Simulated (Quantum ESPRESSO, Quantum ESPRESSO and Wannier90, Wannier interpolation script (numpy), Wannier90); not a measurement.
## Strain and the Hall conductivities of AlNi

Aim: follow the Hall conductivities of AlNi as the cell is strained.

Method: PBE, plane waves, spinors with spin–orbit coupling; Wannier interpolation, in Quantum ESPRESSO and Wannier90.

The database entry behind the starting cell differs from later determinations by our own check (about 0.2 % short), so it need not match the best structure at ambient conditions.

### Step 1. The starting structure

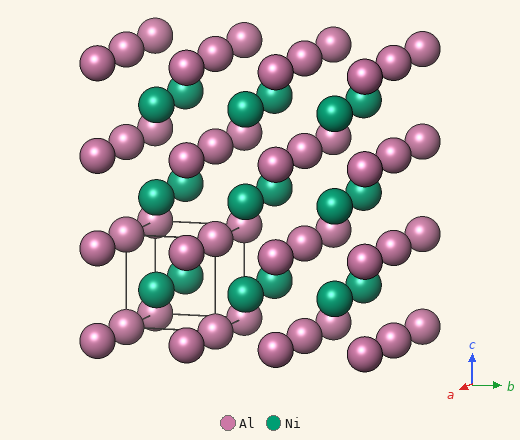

Start, viewed slightly off an axis; aluminium pink, nickel teal. 2×3×3 cells are drawn. Some periodic images of atoms are drawn too.

The cell is taken from the Crystallography Open Database. 

### Step 2. The state with spin–orbit coupling, Quantum ESPRESSO

Without spin–orbit coupling the spin Hall conductivity of a non-magnetic crystal vanishes, so the run uses two-component states. It also sets the energy scale for the windows of the Wannier step.

The input, scf.in:

```
&control
  calculation = 'scf', prefix = 'w', outdir = './tmp', pseudo_dir = './pseudo'
/
&system
  ibrav = 0, nat = 2, ntyp = 2
  ecutwfc = 83
  occupations = 'smearing', smearing = 'fd', degauss = 0.003675
  nbnd = 37
  noncolin = .true., lspinorb = .true.
/
&electrons
  conv_thr = 1e-09, mixing_beta = 0.4, mixing_mode = 'plain', electron_maxstep = 100
/
CELL_PARAMETERS angstrom
 2.88100000 0.00000000 0.00000000
 0.00000000 2.88100000 0.00000000
 0.00000000 0.00000000 2.88100000
ATOMIC_SPECIES
 Al 1.0 Al.upf
 Ni 1.0 Ni.upf
ATOMIC_POSITIONS crystal
 Al 0.00000000 0.00000000 0.00000000
 Ni 0.50000000 0.50000000 0.50000000
K_POINTS automatic
 7 7 7 0 0 0
```

On the command line:

```sh
OMP_NUM_THREADS=1 mpirun -n 4 pw.x -nk 4 -in scf.in > scf.out
```

Log:

```text
[excerpt: banner, timings and solver notes left out]
Program PWSCF v.7.5 starts
     bravais-lattice index     =            0
     lattice parameter (alat)  =       5.4443  a.u.
     unit-cell volume          =     161.3713 (a.u.)^3
     number of atoms/cell      =            2
     number of atomic types    =            2
     number of electrons       =        21.00
     number of Kohn-Sham states=           37
[...]
Called by electrons:
     Called by c_bands:
     Called by *egterg:
     Called by h_psi:
                                        0.00s GPU  (     185 calls)
     General routines
     Parallel routines
=------------------------------------------------------------------------------=
   JOB DONE.
=------------------------------------------------------------------------------=
=------------------------------------------------------------------------------=
   JOB DONE.
=------------------------------------------------------------------------------=
[key lines of the parts left out:]
!    total energy              =    -340.26574500 Ry
the Fermi energy is    14.3239 ev
convergence has been achieved in  10 iterations
```

It took 8.3 s on 4 MPI ranks of Arm Neoverse V2, shared host; 33 s of CPU time.

This step gave:

- Fermi energy: 14.32 eV

The run, held to time reversal, converged; its Fermi energy lies at 14.32 eV on this program's zero.

### Step 3. Non-self-consistent run

This interface needs every point of a uniform mesh, without symmetry, and many empty states for the outer window.

The input, nscf.in:

```
&control
  calculation = 'nscf', prefix = 'w', outdir = './tmp', pseudo_dir = './pseudo', verbosity = 'low'
/
&system
  ibrav = 0, nat = 2, ntyp = 2
  ecutwfc = 83
  occupations = 'smearing', smearing = 'fd', degauss = 0.003675
  nbnd = 62
  noncolin = .true., lspinorb = .true.
  nosym = .true., noinv = .true.
/
&electrons
  conv_thr = 1e-09, mixing_beta = 0.4, mixing_mode = 'plain', electron_maxstep = 100, diago_full_acc = .true.
/
CELL_PARAMETERS angstrom
 2.88100000 0.00000000 0.00000000
 0.00000000 2.88100000 0.00000000
 0.00000000 0.00000000 2.88100000
ATOMIC_SPECIES
 Al 1.0 Al.upf
 Ni 1.0 Ni.upf
ATOMIC_POSITIONS crystal
 Al 0.00000000 0.00000000 0.00000000
 Ni 0.50000000 0.50000000 0.50000000
K_POINTS crystal
125
 0.0000000000 0.0000000000 0.0000000000 0.00800000
 0.0000000000 0.0000000000 0.2000000000 0.00800000
 0.0000000000 0.0000000000 0.4000000000 0.00800000
 ... (the rest of the uniform mesh)
```

On the command line:

```sh
OMP_NUM_THREADS=1 mpirun -n 4 pw.x -nk 4 -in nscf.in > nscf.out
```

Log:

```text
[excerpt: banner, timings and solver notes left out]
[banner, memory and clock lines left out]
     bravais-lattice index     =            0
     lattice parameter (alat)  =       5.4443  a.u.
     unit-cell volume          =     161.3713 (a.u.)^3
     number of atoms/cell      =            2
     number of atomic types    =            2
     number of electrons       =        21.00
     number of Kohn-Sham states=           62
     kinetic-energy cutoff     =      83.0000  Ry
     charge density cutoff     =     332.0000  Ry
[...]
Dense  grid:    16519 G-vectors     FFT dimensions: (  32,  32,  32)
     The potential is recalculated from file :
     ./tmp/w.save/charge-density
     Starting wfcs are   28 randomized atomic wfcs +   34 random wfcs
     Band Structure Calculation
     End of band structure calculation
     Number of k-points >= 100: set verbosity='high' to print the bands.
     the Fermi energy is    14.0814 ev
     (compare with:    14.3239 eV, computed in scf)
     XML data file, pseudopotentials, collected wavefunctions
                                        0.00s GPU  (    1110 calls)
                                        0.00s GPU  (    1110 calls)
```

The job ended after 66 s (4 MPI ranks; 4.4 min of CPU time).

### Step 4. The interface to Wannier90

Overlaps between neighbouring points give spreads and the position operator; the spin matrices serve the spin current.

The input, pw2wan.in:

```
&inputpp
  outdir = './tmp', prefix = 'w', seedname = 'w'
  write_mmn = .true., write_amn = .true., write_spn = .true., spn_formatted = .true.
/
```

On the command line:

```sh
OMP_NUM_THREADS=1 mpirun -n 4 pw2wannier90.x -in pw2wan.in > pw2wannier90.out
```

Log:

```text
[excerpt: banner, timings and solver notes left out]
[banner, memory and clock lines left out]
     Reading nscf_save data
     ./tmp/w.save/
     IMPORTANT: XC functional enforced from input :
     Exchange-correlation= PBE
                           (   1   4   3   4   0   0   0)
     Any further DFT definition will be discarded
     Please, verify this is what you really want
     Reading collected, re-writing distributed wavefunctions
      Spin CASE ( non-collinear )
  Wannier mode is: standalone
  -----------------
  *** Reading nnkp
  -----------------
[...]
0.000000    0.000000    0.000000  1  1  1    1.000000
[... cut ...]
  *** Compute  A projections
  Number of local k points =      125
  AMN calculated
  ---------------
  *** Compute  M
  ---------------
  Number of local k points =      125
  MMN calculated
  ------------------
  *** Compute  Spin
  ------------------
  Number of local k points =      125
  SPIN calculated
  *** Orbital terms are not computed
  *** SHC terms are not computed
  ----------------
  *** Write bands
  ----------------
  *** Plot info is not printed
  *** Parity info is not printed
  ------------
  *** Stop pp
  ------------
     Internal routines:
     Internal routines:
```

Run time: 21 s. Hardware: 4 MPI ranks.

### Step 5. Wannier90

The subspace is chosen for smoothness across the zone with the frozen states kept; with no localisation steps the functions are the projections of the trial orbitals on that subspace.

The input, w.win:

```
num_wann = 26
num_bands = 54
exclude_bands = 1-8
dis_win_max = 51.9
dis_froz_max = 17.32
dis_num_iter = 100
dis_conv_tol = 1e-7
dis_mix_ratio = 0.8
num_iter = 0
conv_tol = 1e-6
conv_window = 4
num_print_cycles = 50
guiding_centres = true
spinors = true
spn_formatted = true
write_u_matrices = true
begin projections
f=0.000000,0.000000,0.000000:s;p
f=0.500000,0.500000,0.500000:s;p;d
end projections
begin unit_cell_cart
ang
 2.88100000 0.00000000 0.00000000
 0.00000000 2.88100000 0.00000000
 0.00000000 0.00000000 2.88100000
end unit_cell_cart
begin atoms_frac
Al 0.00000000 0.00000000 0.00000000
Ni 0.50000000 0.50000000 0.50000000
end atoms_frac
mp_grid = 5 5 5
begin kpoints
 0.0000000000 0.0000000000 0.0000000000
 0.0000000000 0.0000000000 0.2000000000
 0.0000000000 0.0000000000 0.4000000000
 ... (the rest of the uniform mesh)
end kpoints
```

On the command line:

```sh
OMP_NUM_THREADS=1 mpirun -n 4 wannier90.x w > wannier90.out
```

Log:

```text
[excerpt: banners, tables of k-points and intermediate centres left out]
                                    SYSTEM
                                    ------
                              Lattice Vectors (Ang)
                    a_1     2.881000   0.000000   0.000000
                    a_2     0.000000   2.881000   0.000000
                    a_3     0.000000   0.000000   2.881000
                   Unit Cell Volume:      23.91276  (Ang^3)
                        Reciprocal-Space Vectors (Ang^-1)
                    b_1     2.180904   0.000000   0.000000
[...]
 All done: wannier90 exiting
```

Numbers from this step:

| Property | Result |
| --- | --- |
| gauge-invariant spread | 18.27 Å² |
| diagonal spread | 7.27e-6 Å² |
| off-diagonal spread | 14.14 Å² |
| total spread | 32.41 Å² |

Interpolated by postw90 (geninterp) along a path through the zone, the model misses the run's bands near the Fermi energy by 54 meV r.m.s. (208 meV at most).

### Step 6. Berry-phase sums

Now the model is summed over the zone. Several meshes show the convergence; the finer ones use the symmetry of the state to skip equivalent points.

A script takes Wannier90's subspace and gauge as they are, with no iterations of its own, and reads the exact spin matrices. Pairs of states closer than 0.02 eV are damped in the spin and orbital sums (the key broadening serves the optics alone). Meshes are rounded to multiples of the Wannier mesh, and the results are averaged over the point group, which imposes its zeros and equalities. The key l_leaves_out drops the listed p shells from the orbital operator. 

The input, berry.in:

```
seed = w
model = wannier90
reduce_mesh = true
fermi_energy = 14.32387
temperature = 300
threads = 4
electrons = 13
meshes = 35 35 35  75 75 75  110 110 110
outer_window = 2.8 51.9
frozen_window = 2.8 17.32
l_leaves_out = 4  # p shells of the metals
broadening = 0.2
```

On the command line:

```sh
python berry.py berry.in
```

Log:

```text
Wannier interpolation of Berry-phase quantities

 bands 54, functions 26, k-points 125 (5 5 5), neighbours 6
 states in the outer window: 46 to 52; frozen: 12 to 16
 subspace: Omega_I = 18.2652 A^2 [...]; least singular value of the projections 3.93e-01; [...]; share on the trial orbitals 0.9566
 total spread 32.4051 A^2
   n      centre (A)                     spread (A^2)
   1    0.0000    0.0000    0.0000     1.6962
   2    0.0000    0.0000    0.0000     1.6962
   3    0.0000    0.0000    0.0000     1.5806
   4    0.0000    0.0000    0.0000     1.5806
   5    0.0000    0.0000    0.0000     1.5806
   6    0.0000    0.0000    0.0000     1.5806
[...]
sums are averaged over 96 operations of the point group (48 with time reversal)
 Fermi level of the model for 13 electrons at 300 K: 14.1274 eV (-196 meV from the typed one)
 model ready after 4 s

 anomalous Hall conductivity at the Fermi level (S/cm)
   mesh            T = 0: yz          zx          xy    |  T: yz          zx          xy       seconds   points summed
   35   35   35          0.0         0.0         0.0  |         0.0         0.0         0.0      12.6     42875
   75   75   75          0.0         0.0         0.0  |         0.0         0.0         0.0       4.6     15000
  110  110  110          0.0         0.0         0.0  |         0.0         0.0         0.0      13.3     45500
 mesh 35 35 35: spin Hall z:xy x:yz y:zx     157.4     157.4     157.4; orbital     690.4     690.4     690.4; Nernst   0.000   0.000   0.000
 mesh 75 75 75: spin Hall z:xy x:yz y:zx     148.2     148.2     148.2; orbital     696.5     696.5     696.5; Nernst   0.000   0.000   0.000
 mesh 110 110 110: spin Hall z:xy x:yz y:zx     155.0     155.0     155.0; orbital     688.6     688.6     688.6; Nernst   0.000   0.000   0.000
 largest part removed by the averaging on the shifted mesh 35 35 35 (noise of model and mesh): ahc 0, shc 28, ohc 63

 at the Fermi level, T = 300 K: states below 13.000, density of states 0.955 /eV a cell
[...]
plasma energies xx yy zz (eV):    6.761    6.761    6.761
[...]
spin Hall conductivity ((hbar/e) S/cm); rows current, columns field
   x         0.0        0.0        0.0
             0.0        0.0      155.0
             0.0     -155.0        0.0
   y         0.0        0.0     -155.0
             0.0        0.0        0.0
           155.0        0.0        0.0
   z         0.0      155.0        0.0
          -155.0        0.0        0.0
             0.0        0.0        0.0
 orbital (atom-centred) Hall conductivity ((hbar/e) S/cm); rows current, columns field
   x         0.0        0.0        0.0
             0.0        0.0      688.6
             0.0     -688.6        0.0
   y         0.0        0.0     -688.6
             0.0        0.0        0.0
           688.6        0.0        0.0
   z         0.0      688.6        0.0
          -688.6        0.0        0.0
             0.0        0.0        0.0
[...]
done after 34 s
```

It took 35 s on 4 threads; peak memory 0.4 GiB; 2.2 min of CPU time.

The model misses the run's bands near the Fermi energy by more than 50 meV r.m.s. or 400 meV, so its sums are not taken as properties.

Numbers from this step:

```
least singular value of the projections            : 0.3933
miss along the path near the Fermi energy, r.m.s.  : 0.054 eV
miss along the path near the Fermi energy, largest : 0.2076 eV
```

### Step 7. Self-consistent run, Quantum ESPRESSO

The cell is changed (volume strain -0.060, counted from the unstrained cell), and the chain is run anew.

The cell differs from the one that the last finished run ended in (a 2.881 → 2.822 Å, b 2.881 → 2.822 Å, c 2.881 → 2.822 Å).

Edit scf.in of step 2 so:

```diff
@@ -14,5 +14,5 @@
 CELL_PARAMETERS angstrom
- 2.88100000 0.00000000 0.00000000
- 0.00000000 2.88100000 0.00000000
- 0.00000000 0.00000000 2.88100000
+ 2.82218758 0.00000000 0.00000000
+ 0.00000000 2.82218758 0.00000000
+ 0.00000000 0.00000000 2.82218758
 ATOMIC_SPECIES
```

On the command line:

```sh
OMP_NUM_THREADS=1 mpirun -n 4 pw.x -nk 4 -in scf.in > scf.out
```

Log:

```text
[excerpt: banner, timings and solver notes left out]
[banner, memory and clock lines left out]
     bravais-lattice index     =            0
     lattice parameter (alat)  =       5.3332  a.u.
     unit-cell volume          =     151.6890 (a.u.)^3
     number of atoms/cell      =            2
     number of atomic types    =            2
     number of electrons       =        21.00
     number of Kohn-Sham states=           37
[...]
The total energy is F=E-TS. E is the sum of the following terms:
     one-electron contribution =    -227.06583388 Ry
     hartree contribution      =     125.46438463 Ry
     xc contribution           =     -45.25955356 Ry
     ewald contribution        =    -193.39919228 Ry
     convergence has been achieved in  10 iterations
     XML data file, charge density, pseudopotentials, collected wavefunctions
                                        0.00s GPU  (     187 calls)
                                        0.00s GPU  (     187 calls)
[key lines of the parts left out:]
!    total energy              =    -340.26068298 Ry
the Fermi energy is    15.4177 ev
```

It took 8 s on 4 MPI ranks; 32 s of CPU time.

Read from the output:

| Property | Result |
| --- | --- |
| Fermi energy | 15.42 eV |

The run, held to time reversal, converged; its Fermi energy lies at 15.42 eV on this program's zero.

(Part 1 of 2 ends here.)

[Logs and program files are shortened in this print: banners, set-up blocks, solver, clock and traceback lines can be left out without a mark of their own.]

[Logs are printed without paths, hosts, clocks, repeated set-up lines and the standing remarks that a program may print on its own settings, such as how far it seeks lower states.]

[Hosts, paths, dates, database ids (printed as entryN), source tags and the programs' standing remarks are cut or masked in the printed files.]

[Where a cell is said to come from a database of computed structures, the database is the Materials Project.]

[Lattice constants of own cells that a recipe calls measured were typed without a cited source.]
